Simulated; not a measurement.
Geometry relaxation of Al₁₆P₁₆C (charge +1) (part 1 of 3)

- system: Al₁₆P₁₆C (defect cell, 33 atoms in the cell, total charge +1)
- method: DFT PBE, scalar-relativistic, plane waves, PAW, spin-polarised

The structure derives from a Materials Project entry. It belongs to a series of runs on one base structure; here: C interstitial, charge +1, atoms relaxed at the host's cell. Figures and captions count atoms from 1; the log counts them from 0 in places.

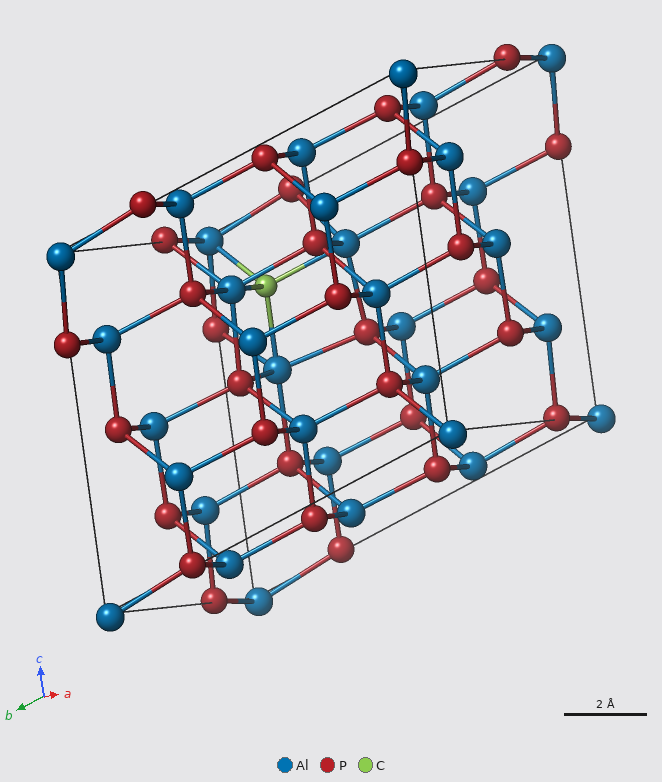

*The structure as given in the input (ball-and-stick view of the cell of the calculation, seen at an oblique angle). An atom can appear more than once, as a periodic image.*

Near neighbours in the periodic cell (some may lie outside the picture): Al has 4 P at 2.37 to 2.39 Å; Al has 1 C at 2.22 Å and 4 P at 2.39 to 2.47 Å; P has 4 Al at 2.37 to 2.47 Å; C has 4 Al at 2.22 Å.

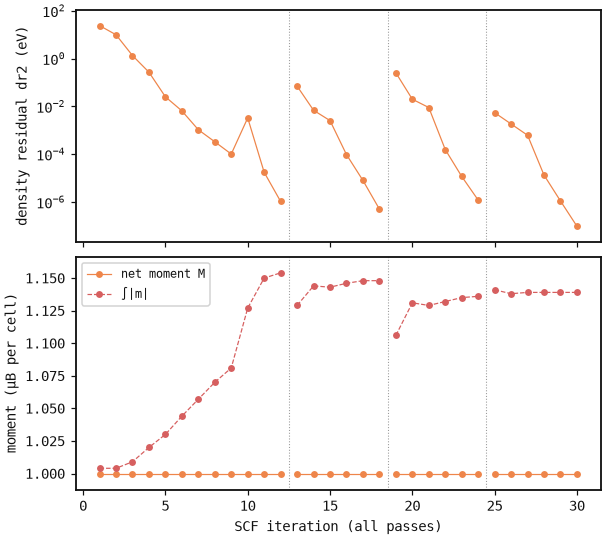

*Convergence of the self-consistent field: density residual dr2 and magnetic moment against the SCF iteration. The dotted lines part the SCF passes of the relaxation: geometry steps, rejected trials and re-solves on a re-selected basis.*

The passes take 12, 6, 6 and 6 iterations. The net moment stays at 1.0 μB per cell.

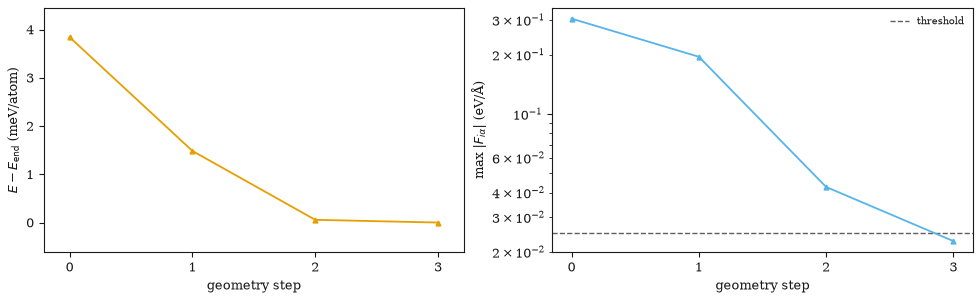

*Progress of the relaxation, step by step (the first geometry is step 0 here and step 1 in the log).*

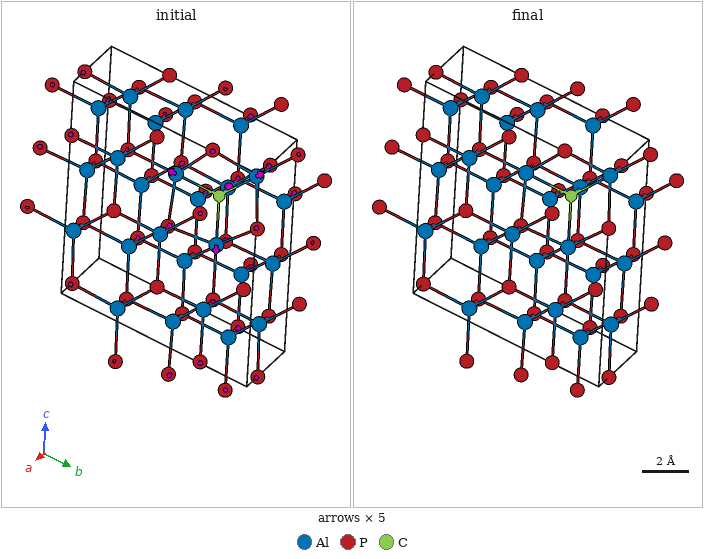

*Before (left) and after (right) the relaxation, at one scale (ball-and-stick view of the cell of the calculation, with bonded neighbours outside it, seen slightly off an axis). The pink arrows give the displacements, magnified 5 times.*

After 3 geometry steps the energy has fallen by 3.8 meV per atom. Largest force component: 0.3 eV/Å at the start, 0.023 eV/Å at the end. The largest moves, 0.10 Å, are those of Al9, Al10, Al11 and Al15. Largest moves by element: Al 0.10 Å, P 0.05 Å. C stays in place. The lattice vectors keep their values. Distances before and after: Al10–C33 2.218 → 2.318 Å, Al10–P20 2.471 → 2.403 Å, Al12–P22 2.373 → 2.384 Å, Al12–P28 2.391 → 2.384 Å. Among the angles that change: Al11–P27–Al15 98.4° → 104.8°, P21–Al11–P23 103.9° → 107.1°, P21–Al11–C33 76.1° → 72.9°. (Atoms are counted from 1 in the order of the input.)

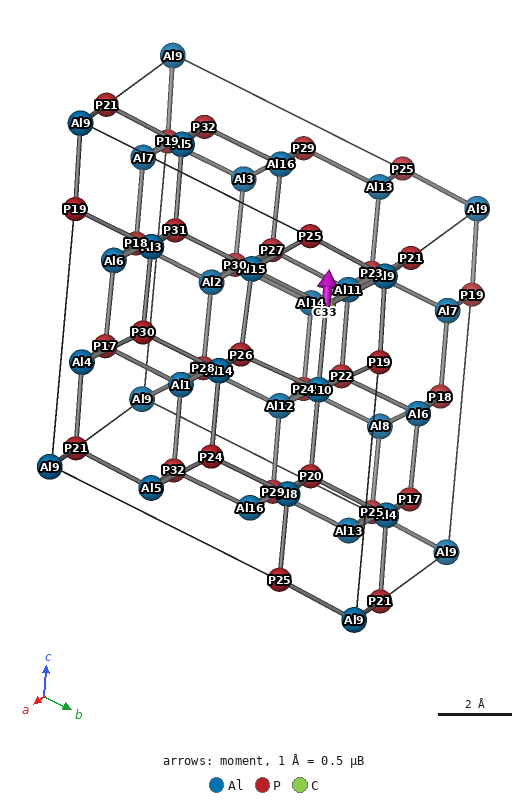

*Magnetic moments of the sites as pink arrows (ball-and-stick view of the cell of the calculation, seen slightly off an axis; atoms are numbered from 1 in the order of the input); small moments hardly show. The run is collinear, so the axis drawn is arbitrary.*

Site moments: C33 (0.52 μB). They are counted near the atoms and needn't add up to the moment of the cell.

The input and output of the run follow.

## The input
```yaml
crystal:
  lattice:
    - [-5.5073398843, 5.5073398843, -5.5073398843]
    - [5.5073398843, -5.5073398843, -5.5073398843]
    - [-5.5073398843, -5.5073398843, 5.5073398843]
  atoms:
    - { symbol: Al, position: [0.4952666301, 0.246127791, 0.246127791] }
    - { symbol: Al, position: [0.246127791, 0.246127791, 0.4952666301] }
    - { symbol: Al, position: [-0.0008611609, 0.253872209, 0.75] }
    - { symbol: Al, position: [0.75, -0.0008611609, 0.253872209] }
    - { symbol: Al, position: [0.75, 0.253872209, -0.0008611609] }
    - { symbol: Al, position: [0.5008611609, 0.0047333699, 0.5008611609] }
    - { symbol: Al, position: [0.253872209, -0.0008611609, 0.75] }
    - { symbol: Al, position: [-0.0008611609, 0.75, 0.253872209] }
    - { symbol: Al, position: [0.9825678423, 0.9825678423, 0.9825678423], spin: 0.091 }
    - { symbol: Al, position: [0.75, 0.75, 0.5174321577], spin: 0.091 }
    - { symbol: Al, position: [0.5174321577, 0.75, 0.75], spin: 0.091 }
    - { symbol: Al, position: [0.246127791, 0.4952666301, 0.246127791] }
    - { symbol: Al, position: [0.253872209, 0.75, -0.0008611609] }
    - { symbol: Al, position: [0.0047333699, 0.5008611609, 0.5008611609] }
    - { symbol: Al, position: [0.75, 0.5174321577, 0.75], spin: 0.091 }
    - { symbol: Al, position: [0.5008611609, 0.5008611609, 0.0047333699] }
    - { symbol: P, position: [0.5, 0.0, 0.25] }
    - { symbol: P, position: [0.25, 0.0, 0.5] }
    - { symbol: P, position: [0.0082917527, 0.0082917527, 0.75], spin: 0.091 }
    - { symbol: P, position: [0.75, 0.75, 0.2584104395] }
    - { symbol: P, position: [0.75, 0.0082917527, 0.0082917527], spin: 0.091 }
    - { symbol: P, position: [0.4917082473, 0.75, 0.4917082473], spin: 0.091 }
    - { symbol: P, position: [0.2584104395, 0.75, 0.75] }
    - { symbol: P, position: [0.0, 0.5, 0.25] }
    - { symbol: P, position: [0.0082917527, 0.75, 0.0082917527], spin: 0.091 }
    - { symbol: P, position: [0.75, 0.4917082473, 0.4917082473], spin: 0.091 }
    - { symbol: P, position: [0.4917082473, 0.4917082473, 0.75], spin: 0.091 }
    - { symbol: P, position: [0.2415895605, 0.2415895605, 0.2415895605] }
    - { symbol: P, position: [0.25, 0.5, 0.0] }
    - { symbol: P, position: [0.0, 0.25, 0.5] }
    - { symbol: P, position: [0.75, 0.2584104395, 0.75] }
    - { symbol: P, position: [0.5, 0.25, 0.0] }
    - { symbol: C, position: [0.75, 0.75, 0.75], spin: 0.091 }
  host:
    lattice:
      - [0.0, 2.7536699422, 2.7536699422]
      - [2.7536699422, 0.0, 2.7536699422]
      - [2.7536699422, 2.7536699422, 0.0]
    atoms:
      - { symbol: Al, position: [0.0, 0.0, 0.0] }
      - { symbol: P, position: [0.75, 0.75, 0.75] }
total_charge: 1
basis:
  ecutwfc: 420
  xc_grid: 2
kpoints:
  mp_grid: { grid: [1, 1, 1], shift: [0.0, 0.0, 0.0] }
hamiltonian:
  xc: pbe
scf:
  occupations: { method: gaussian, width: 0.01 }
output:
  forces: true
  stress: false
  eigenvalues: true
  populations: true
  charged_corrections:
    defect_position: [0.75, 0.75, 0.75]
    epsilon: [[10.3826, 0.0, 0.0], [0.0, 10.3826, 0.0], [0.0, 0.0, 10.3826]]
magnetization:
  spin_polarized: true
relax:
  adjacent_minimum: "off"
  f_tol: 0.025
  max_steps: 45
```

Launched with:
```bash
dft run input.yaml --threads 4 --pin off --max-ram 8192MiB --backend cpu --events-out ev --progress --plain --runs-dir out
```

## Log
```
Engine: dft, aarch64-unknown-linux-gnu
Pseudopotentials: kind: paw
Pseudopotential: Al, paw, valence charge 3, recommended cutoff 420 eV (normal), Al.paw
Pseudopotential: P, paw, valence charge 5, recommended cutoff 420 eV (normal), P.paw
Pseudopotential: C, paw, valence charge 4, recommended cutoff 420 eV (normal), C.paw
Functional definition: PBE
  parameter kappa = 0.804
  parameter beta = 0.06672455060314922
  exchange = pbe_x(kappa = kappa, mu = beta*pi^2/3)
  correlation = pbe_c(beta = beta)
Crystal: 33 atoms, lattice volume = 668.168 Å³
Basis set: ecut = 420 eV, 13067 PW (Γ), exchange–correlation on 128×128×128 points (8 copies of the dense FFT grid, shifted against one another)
Bands: 100, of which v1, the nominal top of the filled ones, is band 66 counted from 1 (65 counted from 0)
Symmetry: 24 space group operations
Space group: I-43m (ITA 217), of the structure as read, at distance tolerance 8.7e-5 Å
Magnetic group: BNS 217.78 (UNI 1580), of the structure as read, at distance tolerance 8.7e-5 Å
k-points: 1
Non-local potential: Al, projectors of the file, l = 0: 2, l = 1: 2, l = 2: 1
Non-local potential: P, projectors of the file, l = 0: 2, l = 1: 2, l = 2: 2
Non-local potential: C, projectors of the file, l = 0: 2, l = 1: 2, l = 2: 1
PAW form: soft (Blöchl's): semilocal exchange-correlation on the pseudo side does not see the compensation charge
PAW one-centre angular grid: Al, 110 points (default); XC on 64 Gauss nodes
PAW one-centre angular grid: P, 110 points (default); XC on 64 Gauss nodes
PAW one-centre angular grid: C, 110 points (default); XC on 64 Gauss nodes
Initial density: superposition of atomic densities (chi_scale 0.1, normalization cell, long waves kept (reshape's long-wave potential 0.15 eV rms))
Starting moments: Σ|m| = 1.001 μB on 11 of 33 sites
Initial wavefunctions: pseudopotential atomic-orbital guess
Functional: x = pbe(κ = 0.804, μ = 0.2195149727645171), c = pbe(β = 0.06672455060314922)
SCF iter   1: F=—  HF=-20964.872600 eV  |F-HF|=—  |Δ(HF+E_count)|=         —  Δρ=2.48e-2 (↑2.40e-2 ↓2.48e-2)  dr2=2.38e1  dr2_m=5.92e-2  M=1.000 μB ∫|m|=1.004 μB  β_m=0.30  ethr=3.10e-3  ⟨swp⟩=8.0  Hψ=1115  notcnv=0  defer=20
preconditioner: auto → Resta (q_TF=auto, 2.079 Å⁻¹)  ε∞=4.5  [insulator: Δε(μ)=1.070 eV  Ē_g=8.831 eV  σ=0.010 eV  W_gap=0.67  n_scr=86 (ndim 8)  ℏωp=16.4 eV  f_vac=0.000  D(μ)=154.26/eV (n_scr^D=3054)  ε∞_Penn≈4.5]
spin=Collinear: Resta preconditioning applied to the charge; magnetization (m = ρ↑ − ρ↓) channel mixes plain (no charge-response kernel on spin).
SCF iter   2: F=—  HF=-20961.261870 eV  |F-HF|=—  |Δ(HF+E_count)|=    3.61e0  Δρ=1.71e-2 (↑1.71e-2 ↓1.66e-2)  dr2=9.84e0  dr2_m=3.13e-2  M=1.000 μB ∫|m|=1.004 μB  β_m=0.30  ethr=3.10e-3  ⟨swp⟩=3.0  Hψ=374  notcnv=0  defer=52
SCF iter   3: F=—  HF=-20958.959924 eV  |F-HF|=—  |Δ(HF+E_count)|=    2.30e0  Δρ=7.33e-3 (↑7.07e-3 ↓7.33e-3)  dr2=1.33e0  dr2_m=1.86e-2  M=1.000 μB ∫|m|=1.009 μB  β_m=0.30  ethr=3.10e-3  ⟨swp⟩=3.0  Hψ=304  notcnv=0  defer=52
SCF iter   4: F=—  HF=-20958.835961 eV  |F-HF|=—  |Δ(HF+E_count)|=   1.24e-1  Δρ=3.64e-3 (↑3.49e-3 ↓3.64e-3)  dr2=2.68e-1  dr2_m=1.19e-2  M=1.000 μB ∫|m|=1.020 μB  β_m=0.30  ethr=1.01e-3  ⟨swp⟩=3.0  Hψ=288  notcnv=0  defer=52
SCF iter   5: F=—  HF=-20958.870463 eV  |F-HF|=—  |Δ(HF+E_count)|=   3.45e-2  Δρ=1.68e-3 (↑1.09e-3 ↓1.68e-3)  dr2=2.50e-2  dr2_m=8.71e-3  M=1.000 μB ∫|m|=1.030 μB  β_m=0.30  ethr=2.04e-4  ⟨swp⟩=3.0  Hψ=377  notcnv=0  defer=52
SCF iter   6: F=—  HF=-20958.880758 eV  |F-HF|=—  |Δ(HF+E_count)|=   1.03e-2  Δρ=1.22e-3 (↑1.22e-3 ↓1.03e-3)  dr2=6.46e-3  dr2_m=6.15e-3  M=1.000 μB ∫|m|=1.044 μB  β_m=0.30  ethr=1.91e-5  ⟨swp⟩=3.0  Hψ=221  notcnv=0  defer=52
SCF iter   7: F=—  HF=-20958.891876 eV  |F-HF|=—  |Δ(HF+E_count)|=   1.11e-2  Δρ=9.12e-4 (↑7.87e-4 ↓9.12e-4)  dr2=1.05e-3  dr2_m=4.27e-3  M=1.000 μB ∫|m|=1.057 μB  β_m=0.30  ethr=4.93e-6  ⟨swp⟩=3.0  Hψ=304  notcnv=0  defer=52
SCF iter   8: F=—  HF=-20958.894572 eV  |F-HF|=—  |Δ(HF+E_count)|=   2.70e-3  Δρ=7.39e-4 (↑7.39e-4 ↓6.74e-4)  dr2=3.29e-4  dr2_m=3.02e-3  M=1.000 μB ∫|m|=1.070 μB  β_m=0.30  ethr=7.98e-7  ⟨swp⟩=2.0  Hψ=293  notcnv=0  defer=52
Mixer restart at iter 8: flushing history
spin-set hold released at iteration 8 (site moments contracting): the magnetisation degrees of freedom join the quasi-Newton model from the next iteration; the mixer history was flushed
SCF iter   9: F=—  HF=-20958.895926 eV  |F-HF|=—  |Δ(HF+E_count)|=   1.35e-3  Δρ=5.98e-4 (↑5.81e-4 ↓5.98e-4)  dr2=1.01e-4  dr2_m=2.11e-3  M=1.000 μB ∫|m|=1.081 μB  β_m=0.65  ethr=2.51e-7  ⟨swp⟩=2.0  Hψ=284  notcnv=0  defer=52
SCF iter  10: F=—  HF=-20958.899111 eV  |F-HF|=—  |Δ(HF+E_count)|=   3.18e-3  Δρ=4.29e-4 (↑4.29e-4 ↓4.09e-5)  dr2=3.27e-3  dr2_m=3.11e-4  M=1.000 μB ∫|m|=1.127 μB  β_m=0.56  ethr=7.69e-8  ⟨swp⟩=3.5  Hψ=410  notcnv=0  defer=52
SCF iter  11: F=—  HF=-20958.899189 eV  |F-HF|=—  |Δ(HF+E_count)|=   7.81e-5  Δρ=5.18e-5 (↑3.90e-5 ↓5.18e-5)  dr2=1.74e-5  dr2_m=1.07e-5  M=1.000 μB ∫|m|=1.150 μB  β_m=0.65  ethr=7.69e-8  ⟨swp⟩=2.5  Hψ=352  notcnv=0  defer=52
SCF iter  12: F=-20958.899211 eV  HF=-20958.899208 eV  |F-HF|=3.45e-6  |Δ(HF+E_count)|=   1.85e-5  Δρ=1.99e-5 (↑1.79e-5 ↓1.99e-5)  dr2=1.05e-6  dr2_m=1.90e-6  M=1.000 μB ∫|m|=1.154 μB  ethr=1.19e-8  ⟨swp⟩=55.0  Hψ=2332  notcnv=0
SCF 1 converged in 12 iterations: F = -20958.899211 eV  dr2 = 1.05e-6
  greatest PAW one-centre occupation: 0.783 electrons in one spin orbital (limit 2), on the P atom at site 25 (counted from 0), in its partial waves of l = 0
relax step   1: F+E_penalty+E_count = -20958.89921099 eV  Δ(F+E_penalty+E_count) = +0.000e0 eV  max|allowed force component| = 3.046e-1 eV/Å  Δτ_max = 0.0000 Å  (12 SCF iters, dr2 threshold 1.56e-5 eV, accepted)
Initial density: handed on by an earlier stage of this run
Starting moments: Σ|m| = 1.001 μB on 11 of 33 sites; this step starts from the density that it was given
Initial wavefunctions: those handed on with the density
iter 1 solved again at ethr=5.45e-5 eV; its pass at ethr=3.10e-3 eV (dr2=7.14e-2 eV) is discarded
```

Cost: a run of the PBE relaxation behind this (33 atoms in its input) took 10 s on 4 threads of Intel Xeon 6975P-C (Granite Rapids), with a peak memory of 0.88 GiB. The machine was shared, so the time is rough. The program was a development build.
